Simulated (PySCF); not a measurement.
**NOF (nitrosyl fluoride) at r2SCAN/def2-TZVPP**

What is the vertical ionisation energy of NOF (nitrosyl fluoride) at r2SCAN/def2-TZVPP? The job is set up through a Python script.

The calculation is run with PySCF 2.14.0.

5 further runs of the same task are left out: 5 set aside as unsound or not needed. Runs told in other sessions of the task aren't counted.

**1. The molecule**

NOF: 3 atoms, total charge 0, spin state singlet. As SMILES, `O=NF`. The shape is that of a GFN2-xTB optimisation.

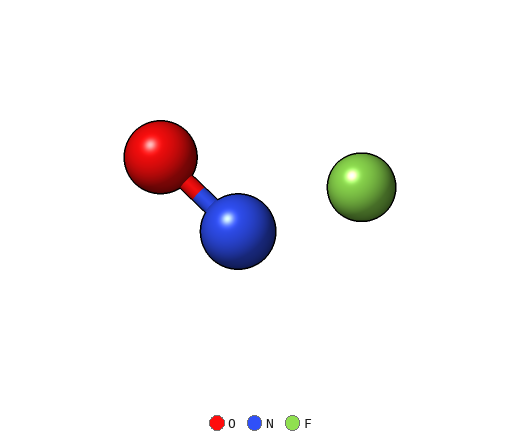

Viewed from a chosen angle; oxygen red, nitrogen blue, fluorine green.

**2. The energy at r2SCAN/def2-TZVPP**

Input file job.py:

```python
# nitrosyl fluoride
from pyscf import gto, dft

mol = gto.M(
    atom=[
    ('O', (0.881240, 0.243070, 0.511850)),
    ('N', (0.147270, -0.481640, 0.029090)),
    ('F', (-1.028520, 0.238580, -0.540950)),
],
    verbose=4,
    max_memory=1860,
    basis='def2-tzvpp',
    charge=0,
)

myscf = dft.RKS(mol, xc='r2scan')
myscf.conv_tol = 1e-10
myscf.grids.level = 5
myscf.kernel()
if not myscf.converged:
    myscf = myscf.newton().run(myscf.mo_coeff, myscf.mo_occ)

energy = myscf.e_tot
print('Final energy', energy)
```

Started as:

```
$ OMP_NUM_THREADS=1 python job.py
```

Standard output:

```text
PySCF version 2.14.0

[INPUT] num. atoms = 3
[INPUT] num. electrons = 24
[INPUT] charge = 0
[INPUT] spin (= nelec alpha-beta = 2S) = 0
[INPUT] symmetry False subgroup None
[INPUT] Mole.unit = angstrom
[INPUT] Symbol           X                Y                Z      unit          X                Y                Z       unit  Magmom
[INPUT]  1 O      0.881240000000   0.243070000000   0.511850000000 AA    1.665302250012   0.459335729098   0.967256316859 Bohr   0.0
[INPUT]  2 N      0.147270000000  -0.481640000000   0.029090000000 AA    0.278299966365  -0.910167690636   0.054972132964 Bohr   0.0
[INPUT]  3 F     -1.028520000000   0.238580000000  -0.540950000000 AA   -1.943621113638   0.450850858799  -1.022247347083 Bohr   0.0

nuclear repulsion = 65.8367320556134
number of shells = 33
number of NR pGTOs = 138
number of NR cGTOs = 93
basis = def2-tzvpp
ecp = {}

******** <class 'pyscf.dft.rks.RKS'> ********
method = RKS
initial guess = minao
damping factor = 0
level_shift factor = 0
DIIS = <class 'pyscf.scf.diis.CDIIS'>
diis_start_cycle = 1
diis_space = 8
diis_damp = 0
SCF conv_tol = 1e-10
SCF conv_tol_grad = None
SCF max_cycles = 50
direct_scf = True
direct_scf_tol = 1e-13
XC library pyscf.dft.libxc version 7.0.0
    S. Lehtola, C. Steigemann, M. J.T. Oliveira, and M. A.L. Marques.,  SoftwareX 7, 1–5 (2018)
XC functionals = r2scan
    J. W. Furness, A. D. Kaplan, J. Ning, J. P. Perdew, and J. Sun.,  J. Phys. Chem. Lett. 11, 8208-8215 (2020)
    J. W. Furness, A. D. Kaplan, J. Ning, J. P. Perdew, and J. Sun.,  J. Phys. Chem. Lett. 11, 9248-9248 (2020)
    J. W. Furness, A. D. Kaplan, J. Ning, J. P. Perdew, and J. Sun.,  J. Phys. Chem. Lett. 11, 8208-8215 (2020)
    J. W. Furness, A. D. Kaplan, J. Ning, J. P. Perdew, and J. Sun.,  J. Phys. Chem. Lett. 11, 9248-9248 (2020)
radial grids:
    Treutler-Ahlrichs [JCP 102, 346 (1995); DOI:10.1063/1.469408] (M4) radial grids

becke partition: Becke, JCP 88, 2547 (1988); DOI:10.1063/1.454033
pruning grids: <function nwchem_prune>
grids dens level: 5
symmetrized grids: False
atomic radii adjust function: <function treutler_atomic_radii_adjust>
small_rho_cutoff = 0
Set gradient conv threshold to 1e-05
Initial guess from minao.
tot grids = 128976
init E= -230.059132170391
  HOMO = -0.323148001254967  LUMO = -0.124700449060729  gap/eV = 5.40003
cycle= 1 E= -229.568692791805  delta_E= 0.49  |g|= 0.914  |ddm|= 1.62
  HOMO = -0.221309757872294  LUMO = -0.184583132456147  gap/eV = 0.99938
cycle= 2 E= -228.059088732495  delta_E= 1.51  |g|= 3.05  |ddm|= 1.63
  HOMO = -0.29971414097415  LUMO = -0.138833859497723  gap/eV = 4.37778
cycle= 3 E= -229.50227686831  delta_E= -1.44  |g|= 1.07  |ddm|= 1.49
  HOMO = -0.304153571536766  LUMO = -0.161907310401993  gap/eV = 3.87072
cycle= 4 E= -229.706030223608  delta_E= -0.204  |g|= 0.258  |ddm|= 0.622
  HOMO = -0.316850707426635  LUMO = -0.171880284706621  gap/eV = 3.94485
cycle= 5 E= -229.716301159298  delta_E= -0.0103  |g|= 0.0546  |ddm|= 0.106
  HOMO = -0.311358072414482  LUMO = -0.164227853934783  gap/eV = 4.00362
cycle= 6 E= -229.716957416927  delta_E= -0.000656  |g|= 0.00789  |ddm|= 0.0379
  HOMO = -0.312776354331803  LUMO = -0.165431120998459  gap/eV = 4.00947
cycle= 7 E= -229.716965628567  delta_E= -8.21e-06  |g|= 0.0029  |ddm|= 0.00636
  HOMO = -0.312626493183171  LUMO = -0.165324148240643  gap/eV = 4.00830
cycle= 8 E= -229.716967239855  delta_E= -1.61e-06  |g|= 0.000452  |ddm|= 0.00159
  HOMO = -0.312637223330135  LUMO = -0.165344776038889  gap/eV = 4.00803
cycle= 9 E= -229.716967280341  delta_E= -4.05e-08  |g|= 5.53e-05  |ddm|= 0.000263
  HOMO = -0.312636143269454  LUMO = -0.165341916644834  gap/eV = 4.00808
cycle= 10 E= -229.716967280808  delta_E= -4.67e-10  |g|= 2.06e-05  |ddm|= 2.96e-05
  HOMO = -0.312636850085134  LUMO = -0.165342143616215  gap/eV = 4.00809
cycle= 11 E= -229.716967280896  delta_E= -8.81e-11  |g|= 8.8e-07  |ddm|= 1.34e-05
  HOMO = -0.312636840501472  LUMO = -0.165342281161031  gap/eV = 4.00809
Extra cycle  E= -229.716967280895  delta_E= 3.41e-13  |g|= 2.34e-06  |ddm|= 1.84e-06
converged SCF energy = -229.716967280895
Final energy -229.71696728089526
```

It took 17 s on 1 thread of Arm Neoverse V2, shared host; peak memory 0.47 GiB.

**3. The doublet cation**

Input file start.xyz:

```xyz
3
FNO
O      0.881240     0.243070     0.511850
N      0.147270    -0.481640     0.029090
F     -1.028520     0.238580    -0.540950
```

Input file calc.py:

```python
from pyscf import gto, dft

mol = gto.M(
    atom='start.xyz',
    verbose=3,
    charge=1,
    basis='def2-tzvpp',
    spin=1,
    max_memory=1860,
)

myscf = dft.UKS(mol)
myscf.xc = 'r2scan'
myscf.grids.level = 5
myscf.conv_tol = 1e-10
myscf.kernel()
if not myscf.converged:
    myscf = myscf.newton().run(myscf.mo_coeff, myscf.mo_occ)

e_final = myscf.e_tot
print('E = %.10f Eh' % e_final)
```

Started as:

```
$ OMP_NUM_THREADS=1 python calc.py
```

Standard output:

```text
converged SCF energy = -229.241594892518  <S^2> = 0.76439308  2S+1 = 2.0143417
E = -229.2415948925 Eh
```

It took 46 s on 1 thread of Arm Neoverse V2, shared host; peak memory 0.5 GiB.

**4. Summary of results**

Level: r2SCAN/def2-TZVPP.

```
                                          quantity          value
                         singlet NOF: total energy  -229.71697 Eh
                        singlet NOF: dipole moment         1.33 D
                          singlet NOF: HOMO energy       -8.51 eV
                          singlet NOF: LUMO energy       -4.50 eV
                        singlet NOF: HOMO–LUMO gap        4.01 eV
                      doublet cation: total energy  -229.24159 Eh
doublet cation: HOMO energy (highest over α and β)      -19.53 eV
 doublet cation: LUMO energy (lowest over α and β)      -17.34 eV
                              doublet cation: ⟨S²⟩          0.764
vertical ionisation energy (to the doublet cation)      12.936 eV
```

What this shows: The vertical ionisation energy comes to 12.94 eV (1248 kJ/mol). −ε(HOMO) before ionisation, 8.51 eV, is 4.43 eV below this ionisation energy.
